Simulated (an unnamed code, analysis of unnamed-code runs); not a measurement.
**H centre (neutral interstitial F) in CaF2: hyperfine coupling, HSE06 on PBE structures**

How near does this set-up come to the measured hyperfine coupling? Subject: H centre (neutral interstitial F) in CaF2. Set-up: HSE06 on PBE structures, 24-site cell, PBE lattice, 420 eV, k: 2x2x2 shifted 0.5 0.5 0.5 then the zone centre alone. The model is a cell of 24 host atoms with 1 F put in. The isotropic coupling follows from the spin density at the nucleus, the nuclear g-factor and the total spin. Exact exchange opens the gap, stiffens bonds and lessens the self-interaction error, at many times the cost.

**The experiment.** 19F on the interstitial side, contact part, printed as 230 G: 644.6 MHz, by EPR (spin resonance) (quoted in “Geometry and charge distribution of H centres in the fluorite structure”, 1981, S Parker, K S Song, C R A Catlow and A M Stoneham, quoting earlier work (1974)). 19F on the lattice side, contact part, printed as 221 G: 619.4 MHz, by EPR (spin resonance) (quoted in “Geometry and charge distribution of H centres in the fluorite structure”, 1981, S Parker, K S Song, C R A Catlow and A M Stoneham, quoting earlier work (1974)). The calculation is set beside it at the end.

Calculated with the unnamed code; plane-wave PAW DFT, PBE; relaxation of all atoms of a defect supercell.

## Step 1: Set-up

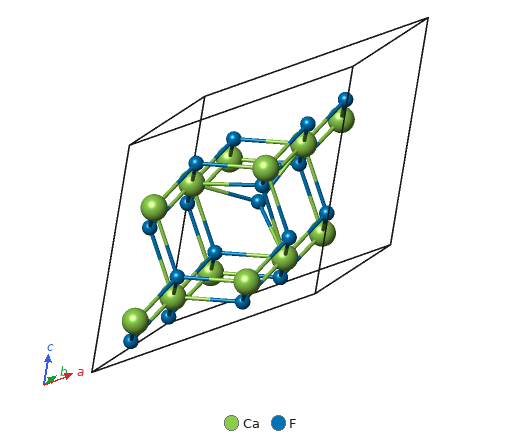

The cell as given, slightly off an axis (calcium green, fluorine blue). Some periodic images of atoms are drawn too.

The cell holds 25 atoms: 8 Ca and 17 F. Its edges and angles: a = 7.793 Å, b = 7.793 Å, c = 7.793 Å, α = 60.0°, β = 60.0°, γ = 60.0°. It derives from CaF2 (space group Fm-3m). Nearest the centre at fractional (0.333, 0.502, 0.333): F25 at 0.81 Å, F3 at 1.16 Å, Ca22 at 2.25 Å, Ca10 at 2.25 Å, Ca19 at 2.25 Å, F11 at 2.38 Å, F20 at 2.38 Å, F8 at 2.38 Å.

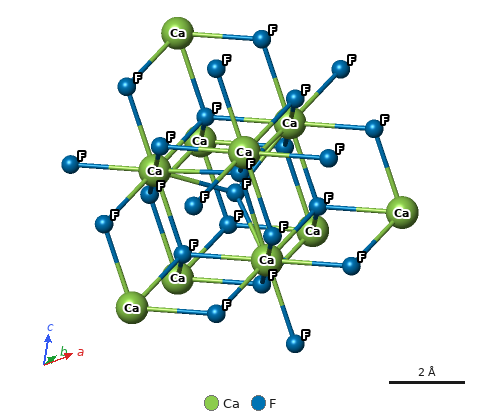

The atoms within 5 Å of the centre.

The host's primitive cell comes from a first run (plane-wave PAW DFT, PBE; relaxation of the host's cell and atoms): vectors of 3.896, 3.896 and 3.896 Å. That is 13.94 Å³ an atom, 2.7 % over the diffraction cell's volume. The supercell is built on it.

## Step 2: Relaxation, charge 0

Every later number rests on the structure around the defect, so the atoms are relaxed at the host's lattice first.

The input, relax/input.yaml:

```yaml
relax:
  f_tol: 0.02
  max_steps: 80
  escape_saddle: false
crystal:
  lattice:
    - [0.0, 5.51043522, 5.51043522]
    - [5.51043522, 0.0, 5.51043522]
    - [5.51043522, 5.51043522, 0.0]
  atoms:
    - { symbol: Ca, position: [0.0, 0.0, 0.0] }
    - { symbol: F, position: [0.125, 0.125, 0.125] }
    - { symbol: F, position: [0.393337934, 0.319986197, 0.393337934] }
    - { symbol: Ca, position: [0.0, 0.0, 0.5] }
    - { symbol: F, position: [0.125, 0.125, 0.625] }
    - { symbol: F, position: [0.375, 0.375, 0.875] }
    - { symbol: Ca, position: [0.0, 0.5, 0.0] }
    - { symbol: F, position: [0.125, 0.625, 0.125] }
    - { symbol: F, position: [0.375, 0.875, 0.375] }
    - { symbol: Ca, position: [0.0, 0.5, 0.5] }
    - { symbol: F, position: [0.125, 0.625, 0.625] }
    - { symbol: F, position: [0.375, 0.875, 0.875] }
    - { symbol: Ca, position: [0.5, 0.0, 0.0] }
    - { symbol: F, position: [0.625, 0.125, 0.125] }
    - { symbol: F, position: [0.875, 0.375, 0.375] }
    - { symbol: Ca, position: [0.5, 0.0, 0.5] }
    - { symbol: F, position: [0.625, 0.125, 0.625] }
    - { symbol: F, position: [0.875, 0.375, 0.875] }
    - { symbol: Ca, position: [0.5, 0.5, 0.0] }
    - { symbol: F, position: [0.625, 0.625, 0.125] }
    - { symbol: F, position: [0.875, 0.875, 0.375] }
    - { symbol: Ca, position: [0.5, 0.5, 0.5] }
    - { symbol: F, position: [0.625, 0.625, 0.625] }
    - { symbol: F, position: [0.875, 0.875, 0.875] }
    - { symbol: F, position: [0.290438, 0.628687, 0.290438] }
basis:
  ecutwfc: 420
  xc_grid: 2
hamiltonian:
  xc: pbe
kpoints:
  mp_grid: { grid: [2, 2, 2], shift: [0.5, 0.5, 0.5] }
magnetization:
  spin_polarized: true
  initial_magnetization: 1
  spin_locking: { lock_magnetization: hard }
scf:
  occupations: { method: fermi_dirac, width: 0.01 }
  max_iter: 120
output:
  forces: true
checkpoint:
  write: "../relax.run"
  compress: false
  write_wavefunctions: true
  write_every: 100000
```

On the command line:

```sh
dft run input.yaml --threads 2 --pin off --max-ram 3768MiB --backend cpu --events-out ev --progress --plain --runs-dir out
```

Numbers of over 12 decimals in the logs are rounded to 6 here.

Log:

```text
[... repeated set-up lines and file paths are left out, and long positions are rounded to six places ...]
Warning: the atoms were moved onto the symmetric positions of the space group found under crystal.symmetry.tolerance 1.0e-5 (fractional; [...]
Warning: crystal.symmetry: narrowed to the stabiliser of the k-point mesh — unitary ops 6 → 2; [...]
Engine: dft, aarch64-unknown-linux-gnu
Pseudopotentials: kind: paw
Pseudopotential: Ca, paw, valence charge 10, recommended cutoff 420 eV (normal), Ca.paw
Pseudopotential: F, paw, valence charge 7, recommended cutoff 420 eV (normal), F.paw
Functional definition: PBE
  parameter kappa = 0.804
  parameter beta = 0.066725
  exchange = pbe_x(kappa = kappa, mu = beta*pi^2/3)
  correlation = pbe_c(beta = beta)
Crystal: 25 atoms, lattice volume = 334.648 Å³
Basis set: ecut = 420 eV, 6567 PW (Γ), exchange–correlation on 108×108×108 points (8 copies of the dense FFT grid, shifted against one another)
Bands: 125, of which v1, the nominal top of the filled ones, is band 100 counted from 1 (99 counted from 0)
Symmetry: 2 space group operations
k-points: 3 of 8 (time reversal used)
Non-local potential: Ca, projectors of the file, l = 0: 3, l = 1: 2, l = 2: 2
Non-local potential: F, projectors of the file, l = 0: 2, l = 1: 2, l = 2: 1
PAW form: soft (Blöchl's): semilocal exchange-correlation on the pseudo side does not see the compensation charge
PAW one-centre angular grid: Ca, 110 points (default); XC on 64 Gauss nodes
PAW one-centre angular grid: F, 110 points (default); XC on 64 Gauss nodes
Initial density: superposition of atomic densities (chi_scale 0.1, normalization cell, long waves kept (reshape's long-wave potential 0.15 eV rms))
Starting moments: Σ|m| = 1 μB on 25 of 25 sites
Initial wavefunctions: pseudopotential atomic-orbital guess
Functional: x = pbe(κ = 0.804, μ = 0.219515), c = pbe(β = 0.066725)
SCF iter   1: F=—  HF=-28348.951041 eV  |F-HF|=—  |Δ(HF+E_count)|=         —  Δρ=9.04e-2 (↑7.89e-2 ↓9.04e-2)  dr2=9.84e1  dr2_m=9.51e-1  M=1.000 μB ∫|m|=1.067 μB  β_m=0.30  ethr=3.10e-3  ⟨swp⟩=9.7  Hψ=4110  notcnv=0  defer=10
preconditioner: auto → Resta (q_TF=auto, 2.502 Å⁻¹)  ε∞=4.2  [insulator: Δε(μ)=0.827 eV  Ē_g=15.250 eV  σ=0.010 eV  W_gap=1.00  n_scr=88 (ndim 8)  ℏωp=27.5 eV  f_vac=0.000  D(μ)=0.00/eV (n_scr^D=0)  ε∞_Penn≈4.2]
spin=Collinear: Resta preconditioning applied to the charge; magnetization (m = ρ↑ − ρ↓) channel mixes plain (no charge-response kernel on spin).
SCF iter   2: F=—  HF=-28328.069381 eV  |F-HF|=—  |Δ(HF+E_count)|=    2.09e1  Δρ=3.51e-2 (↑2.81e-2 ↓3.51e-2)  dr2=1.57e1  dr2_m=6.41e-1  M=1.000 μB ∫|m|=1.069 μB  β_m=0.37  ethr=3.10e-3  ⟨swp⟩=4.0  Hψ=1581  notcnv=0  defer=114
SCF iter   3: F=—  HF=-28323.758811 eV  |F-HF|=—  |Δ(HF+E_count)|=    4.31e0  Δρ=1.97e-2 (↑1.50e-2 ↓1.97e-2)  dr2=4.88e0  dr2_m=2.41e-1  M=1.000 μB ∫|m|=1.065 μB  β_m=0.56  ethr=3.10e-3  ⟨swp⟩=4.7  Hψ=1572  notcnv=0  defer=116
SCF iter   4: F=—  HF=-28322.342568 eV  |F-HF|=—  |Δ(HF+E_count)|=    1.42e0  Δρ=1.96e-2 (↑7.85e-3 ↓1.96e-2)  dr2=1.73e0  dr2_m=1.69e-1  M=1.000 μB ∫|m|=1.072 μB  β_m=0.49  ethr=2.45e-3  ⟨swp⟩=5.7  Hψ=1613  notcnv=0  defer=118
SCF iter   5: F=—  HF=-28322.118532 eV  |F-HF|=—  |Δ(HF+E_count)|=   2.24e-1  Δρ=4.40e-3 (↑3.91e-3 ↓4.40e-3)  dr2=1.66e-1  dr2_m=3.09e-3  M=1.000 μB ∫|m|=1.072 μB  β_m=0.68  ethr=8.69e-4  ⟨swp⟩=4.0  Hψ=1488  notcnv=0  defer=117
SCF iter   6: F=—  HF=-28322.172536 eV  |F-HF|=—  |Δ(HF+E_count)|=   5.40e-2  Δρ=2.36e-3 (↑1.93e-3 ↓2.36e-3)  dr2=5.13e-2  dr2_m=4.20e-4  M=1.000 μB ∫|m|=1.074 μB  β_m=0.60  ethr=8.35e-5  ⟨swp⟩=4.8  Hψ=1310  notcnv=0  defer=117
SCF iter   7: F=—  HF=-28322.176527 eV  |F-HF|=—  |Δ(HF+E_count)|=   3.99e-3  Δρ=9.43e-4 (↑5.60e-4 ↓9.43e-4)  dr2=5.89e-3  dr2_m=6.09e-4  M=1.000 μB ∫|m|=1.072 μB  β_m=0.76  ethr=2.58e-5  ⟨swp⟩=4.3  Hψ=1426  notcnv=0  defer=117
SCF iter   8: F=—  HF=-28322.186349 eV  |F-HF|=—  |Δ(HF+E_count)|=   9.82e-3  Δρ=4.36e-4 (↑3.58e-4 ↓4.36e-4)  dr2=1.68e-3  dr2_m=2.25e-5  M=1.000 μB ∫|m|=1.072 μB  β_m=0.75  ethr=2.96e-6  ⟨swp⟩=4.8  Hψ=1386  notcnv=0  defer=117
SCF iter   9: F=—  HF=-28322.188009 eV  |F-HF|=—  |Δ(HF+E_count)|=   1.66e-3  Δρ=1.77e-4 (↑1.71e-4 ↓1.77e-4)  dr2=3.05e-4  dr2_m=4.18e-6  M=1.000 μB ∫|m|=1.072 μB  β_m=0.68  ethr=8.42e-7  ⟨swp⟩=3.5  Hψ=1218  notcnv=0  defer=117
SCF iter  10: F=—  HF=-28322.188160 eV  |F-HF|=—  |Δ(HF+E_count)|=   1.52e-4  Δρ=1.85e-4 (↑4.84e-5 ↓1.85e-4)  dr2=6.50e-5  dr2_m=2.86e-5  M=1.000 μB ∫|m|=1.072 μB  β_m=0.84  ethr=1.53e-7  ⟨swp⟩=2.0  Hψ=1248  notcnv=0  defer=117
SCF iter  11: F=—  HF=-28322.188247 eV  |F-HF|=—  |Δ(HF+E_count)|=   8.65e-5  Δρ=7.97e-5 (↑4.11e-5 ↓7.97e-5)  dr2=2.44e-5  dr2_m=3.22e-6  M=1.000 μB ∫|m|=1.072 μB  β_m=0.72  ethr=3.26e-8  ⟨swp⟩=2.0  Hψ=1116  notcnv=0  defer=117
SCF iter  12: F=—  HF=-28322.188256 eV  |F-HF|=—  |Δ(HF+E_count)|=   9.42e-6  Δρ=3.51e-5 (↑1.98e-5 ↓3.51e-5)  dr2=5.26e-6  dr2_m=5.51e-7  M=1.000 μB ∫|m|=1.072 μB  β_m=0.64  ethr=5.03e-9  ⟨swp⟩=4.0  Hψ=2064  notcnv=0
SCF iter  13: F=-28322.188257 eV  HF=-28322.188257 eV  |F-HF|=7.22e-8  |Δ(HF+E_count)|=   8.98e-7  Δρ=3.65e-6 (↑2.61e-6 ↓3.65e-6)  dr2=9.32e-8  dr2_m=7.09e-9  M=1.000 μB ∫|m|=1.072 μB  ethr=2.64e-9  ⟨swp⟩=3.0  Hψ=1674  notcnv=0
SCF 1 converged in 13 iterations: F = -28322.188257 eV  dr2 = 9.32e-8
  greatest PAW one-centre occupation: 0.995 electrons in one spin orbital (limit 2), on the Ca atom at site 15 (counted from 0), in its partial waves of l = 0
relax step   1: F+E_penalty+E_count = -28322.18825732 eV  Δ(F+E_penalty+E_count) = +0.000e0 eV  max|allowed force component| = 1.317e0 eV/Å  Δτ_max = 0.0000 Å  (13 SCF iters, dr2 threshold 1.00e-5 eV, accepted)
[... the SCF cycles and remarks between the steps are left out from here to the last step ...]
relax step   2: F+E_penalty+E_count = -28322.68454466 eV  Δ(F+E_penalty+E_count) = -4.963e-1 eV  max|allowed force component| = 6.040e-1 eV/Å  Δτ_max = 0.1631 Å  (8 SCF iters, dr2 threshold 1.00e-4 eV, accepted)
relax step   3: F+E_penalty+E_count = -28322.88302702 eV  Δ(F+E_penalty+E_count) = -1.985e-1 eV  max|allowed force component| = 3.913e-1 eV/Å  Δτ_max = 0.2000 Å  (9 SCF iters, dr2 threshold 2.28e-5 eV, accepted)
relax step   4: F+E_penalty+E_count = -28322.95959604 eV  Δ(F+E_penalty+E_count) = -7.657e-2 eV  max|allowed force component| = 1.083e-1 eV/Å  Δτ_max = 0.1608 Å  (8 SCF iters, dr2 threshold 3.22e-5 eV, accepted)
relax step   5: F+E_penalty+E_count = -28322.97138729 eV  Δ(F+E_penalty+E_count) = -1.179e-2 eV  max|allowed force component| = 4.195e-2 eV/Å  Δτ_max = 0.0339 Å  (8 SCF iters, dr2 threshold 8.98e-7 eV, accepted)
relax step   6: F+E_penalty+E_count = -28322.97288465 eV  Δ(F+E_penalty+E_count) = -1.497e-3 eV  max|allowed force component| = 3.876e-2 eV/Å  Δτ_max = 0.0309 Å  (9 SCF iters, accepted)
SCF iter   1: F=—  HF=-28322.975452 eV  |F-HF|=—  |Δ(HF+E_count)|=         —  Δρ=1.67e-3 (↑5.66e-4 ↓1.67e-3)  dr2=8.63e-3  dr2_m=2.12e-3  M=1.000 μB ∫|m|=1.075 μB  β_m=0.30  ethr=2.91e-5  ⟨swp⟩=6.0  Hψ=1861  notcnv=0  defer=114
SCF iter   2: F=—  HF=-28322.974839 eV  |F-HF|=—  |Δ(HF+E_count)|=   6.12e-4  Δρ=9.57e-4 (↑4.22e-4 ↓9.57e-4)  dr2=2.14e-3  dr2_m=7.58e-4  M=1.000 μB ∫|m|=1.075 μB  β_m=0.42  ethr=4.34e-6  ⟨swp⟩=2.0  Hψ=1000  notcnv=0  defer=114
SCF iter   3: F=—  HF=-28322.974969 eV  |F-HF|=—  |Δ(HF+E_count)|=   1.30e-4  Δρ=4.66e-4 (↑1.61e-4 ↓4.66e-4)  dr2=5.83e-4  dr2_m=1.79e-4  M=1.000 μB ∫|m|=1.075 μB  β_m=0.46  ethr=1.07e-6  ⟨swp⟩=2.0  Hψ=1107  notcnv=0  defer=114
SCF iter   4: F=—  HF=-28322.975006 eV  |F-HF|=—  |Δ(HF+E_count)|=   3.70e-5  Δρ=1.30e-4 (↑6.02e-5 ↓1.30e-4)  dr2=6.29e-5  dr2_m=1.00e-5  M=1.000 μB ∫|m|=1.075 μB  β_m=0.45  ethr=2.93e-7  ⟨swp⟩=2.0  Hψ=1154  notcnv=0  defer=114
SCF iter   5: F=—  HF=-28322.974792 eV  |F-HF|=—  |Δ(HF+E_count)|=   2.15e-4  Δρ=4.96e-5 (↑3.06e-5 ↓4.96e-5)  dr2=9.26e-6  dr2_m=1.43e-6  M=1.000 μB ∫|m|=1.075 μB  β_m=0.54  ethr=3.16e-8  ⟨swp⟩=2.0  Hψ=1185  notcnv=0  defer=114
SCF iter   6: F=—  HF=-28322.974792 eV  |F-HF|=—  |Δ(HF+E_count)|=   7.41e-7  Δρ=2.09e-5 (↑1.18e-5 ↓2.09e-5)  dr2=1.35e-6  dr2_m=3.06e-7  M=1.000 μB ∫|m|=1.075 μB  β_m=0.63  ethr=4.66e-9  ⟨swp⟩=2.0  Hψ=1182  notcnv=0  defer=114
SCF iter   7: F=—  HF=-28322.974793 eV  |F-HF|=—  |Δ(HF+E_count)|=   4.97e-7  Δρ=1.15e-5 (↑4.98e-6 ↓1.15e-5)  dr2=4.80e-7  dr2_m=8.42e-8  M=1.000 μB ∫|m|=1.075 μB  β_m=0.62  ethr=6.80e-10  ⟨swp⟩=2.0  Hψ=1154  notcnv=0  defer=114
SCF iter   8: F=-28322.974793 eV  HF=-28322.974793 eV  |F-HF|=7.13e-9  |Δ(HF+E_count)|=   6.35e-8  Δρ=1.62e-6 (↑1.45e-6 ↓1.62e-6)  dr2=1.57e-8  dr2_m=1.16e-9  M=1.000 μB ∫|m|=1.075 μB  ethr=5.03e-11  ⟨swp⟩=2.0  Hψ=2510  notcnv=0
SCF 7 converged in 8 iterations: F = -28322.974793 eV  dr2 = 1.57e-8
relax step   7: F+E_penalty+E_count = -28322.97479304 eV  Δ(F+E_penalty+E_count) = -1.908e-3 eV  max|allowed force component| = 1.053e-2 eV/Å  Δτ_max = 0.0135 Å  (8 SCF iters, accepted)
NSCF: frozen V_eff on 3 k-points
the band table was solved once a step of the walk had ended and its energy, with any forces and stress, was formed, with the checks that follow a solve (3534 applications of the Hamiltonian). They found nothing against the state; [...]
SCF converged after 8 iterations
Stability checked in part: among states of this total moment the steps that led to this state did not find it unstable. No probe was made; neither looks for a lower state of another moment (fixed_total_moment; see scf.lower_state_search)
Magnetization: 1.0000 μB (100.0000 up, 99.0000 down)
Absolute magnetization: 1.0771 μB (∫|ρ↑−ρ↓|, with the PAW one-centre terms)
Spin contamination: 0.0019 ħ² per cell (⟨S²⟩ above its minimum at these occupations)
Per-site moments (μB) at R_I (Å): [(-0.000372562, 0.963009), (0.055923, 0.974219), (0.276383, 0.857387), [... 22 left out ...]
Free energy (F): -28322.974793 eV
Harris-Foulkes:  -28322.974793 eV  (|F-HF|=7.13e-9)
Internal energy: -28322.974793 eV  (E = F + TS)
E sigma→0 (E₀):  -28322.974793 eV
Fermi energy:    3.531538 (↑ 7.102430, ↓ 3.531537) eV
--- Per-component energies (eV) ---
  E_band       = -1533.511529
  E_kinetic    = 5750.142380
  E_local      = -14815.707735  (includes V_loc(G=0)·N_el)
  E_nonlocal   = 1755.093066
  E_hartree    = 5271.628648
  E_xc         = -2469.357655
  E_vxc        = -3127.372392  (∫ρ·V_xc dr)
  E_paw        = -10275.571600  (= ΣΔE_a)
  E_vpaw       = -1638.955744  (= ΣTr[D̂ρ^β])
  E_aug_tail   = 0.034764  (compensation charges beyond the density's cutoff)
  E_ewald      = -13539.236661
  E_smearing   = -0.000000  (= −TS)
  E_closure    = -0.000000  (closes the sum)
  Σ components = -28322.974793   (vs F -28322.974793, Δ=0.00e0)
--- Forces (eV/Å), atoms counted from 1 ---
  atom   1  Ca    -0.01038106     0.00184731    -0.01038106
  atom   2  F      0.00442768    -0.00428138     0.00442768
  atom   3  F     -0.00477635     0.00486458    -0.00477635
  atom   4  Ca    -0.00198192     0.01022537    -0.01053287
  atom   5  F     -0.00079987     0.00073222     0.00416627
  atom   6  F     -0.00007280     0.00008201    -0.00020238
  atom   7  Ca    -0.00196773     0.00202883    -0.00196773
  atom   8  F     -0.00174609    -0.00396346    -0.00174609
  atom   9  F      0.00794901    -0.00406369     0.00794901
  atom  10  Ca    -0.00154193     0.00145257    -0.00375273
  atom  11  F      0.00374552     0.00160821    -0.00153003
  atom  12  F      0.00420443    -0.00791379     0.00806050
  atom  13  Ca    -0.01053287     0.01022537    -0.00198192
  atom  14  F      0.00416627     0.00073222    -0.00079987
  atom  15  F     -0.00020238     0.00008201    -0.00007280
  atom  16  Ca    -0.00554725     0.00555756    -0.00554725
  atom  17  F     -0.00065439    -0.00413337    -0.00065439
  atom  18  F     -0.00005234     0.00024082    -0.00005234
  atom  19  Ca    -0.00375273     0.00145257    -0.00154193
  atom  20  F     -0.00153003     0.00160821     0.00374552
  atom  21  F      0.00806050    -0.00791379     0.00420443
  atom  22  Ca    -0.00159129     0.00361919    -0.00159129
  atom  23  F      0.00532001    -0.00521749     0.00532001
  atom  24  F      0.00989376    -0.00981470     0.00989376
  atom  25  F     -0.00067892     0.00098346    -0.00067892
  max |Σ_I F_I| component: 4.28e-5 eV/Å
--- Band table (eV; the first three rows and the last of 6) ---
  k-point 0 ↑: bands = ["-32.9253", "-32.9129", "-32.9105", "-32.8765", [... 117 left out ...] "13.0684", "13.1985", "13.2032", "13.5618"]
  k-point 1 ↑: bands = ["-32.9212", "-32.9157", "-32.9107", "-32.8743", [... 117 left out ...] "13.1317", "13.1583", "13.2293", "13.3169"]
  [... further k-points left out ...]
--- Relaxed structure (7 steps of the walk, 7 accepted, 0 SCFs on fresh bases) ---
  F+E_penalty+E_count = -28322.97479304 eV   max|allowed force component| = 1.053e-2 eV/Å
  atoms:
    - { symbol: Ca, position: [0.002397, -0.009193, 0.002397] }
    - { symbol: F, position: [0.128929, 0.113195, 0.128929] }
    - { symbol: F, position: [0.374333, 0.376951, 0.374333] }
    - { symbol: Ca, position: [0.002398, -0.009185, 0.504410] }
    - { symbol: F, position: [0.133301, 0.125548, 0.620588] }
    - { symbol: F, position: [0.385454, 0.362604, 0.875983] }
    - { symbol: Ca, position: [0.005209, 0.484369, 0.005209] }
    - { symbol: F, position: [0.116923, 0.614418, 0.116923] }
    - { symbol: F, position: [0.381269, 0.872425, 0.381269] }
    - { symbol: Ca, position: [-0.003491, 0.500916, 0.501291] }
    - { symbol: F, position: [0.116952, 0.614399, 0.651740] }
    - { symbol: F, position: [0.381296, 0.872370, 0.865040] }
    - { symbol: Ca, position: [0.504410, -0.009185, 0.002398] }
    - { symbol: F, position: [0.620588, 0.125548, 0.133301] }
    - { symbol: F, position: [0.875983, 0.362604, 0.385454] }
    - { symbol: Ca, position: [0.503546, -0.010612, 0.503546] }
    - { symbol: F, position: [0.620545, 0.125580, 0.620545] }
    - { symbol: F, position: [0.875963, 0.362639, 0.875963] }
    - { symbol: Ca, position: [0.501291, 0.500916, -0.003491] }
    - { symbol: F, position: [0.651740, 0.614399, 0.116952] }
    - { symbol: F, position: [0.865040, 0.872370, 0.381296] }
    - { symbol: Ca, position: [0.501276, 0.500928, 0.501276] }
    - { symbol: F, position: [0.627243, 0.618221, 0.627243] }
    - { symbol: F, position: [0.870713, 0.887834, 0.870713] }
    - { symbol: F, position: [0.265468, 0.703613, 0.265468] }
```

Run time: 4 min. Hardware: 2 threads of Arm Neoverse N1, shared host; peak memory 0.9 GiB.

(Part 1 of 2 ends here.)

[Logs are printed without paths, hosts, clocks, repeated set-up lines and the standing remarks that a program may print on its own settings, such as how far it seeks lower states.]

[Hosts, paths, dates, database ids (printed as entryN), source tags and the programs' standing remarks are cut or masked in the printed files.]

[For some hosts the program warned that the k-mesh of the response run may be too coarse for force constants and the static dielectric constant; such warnings are not shown here.]
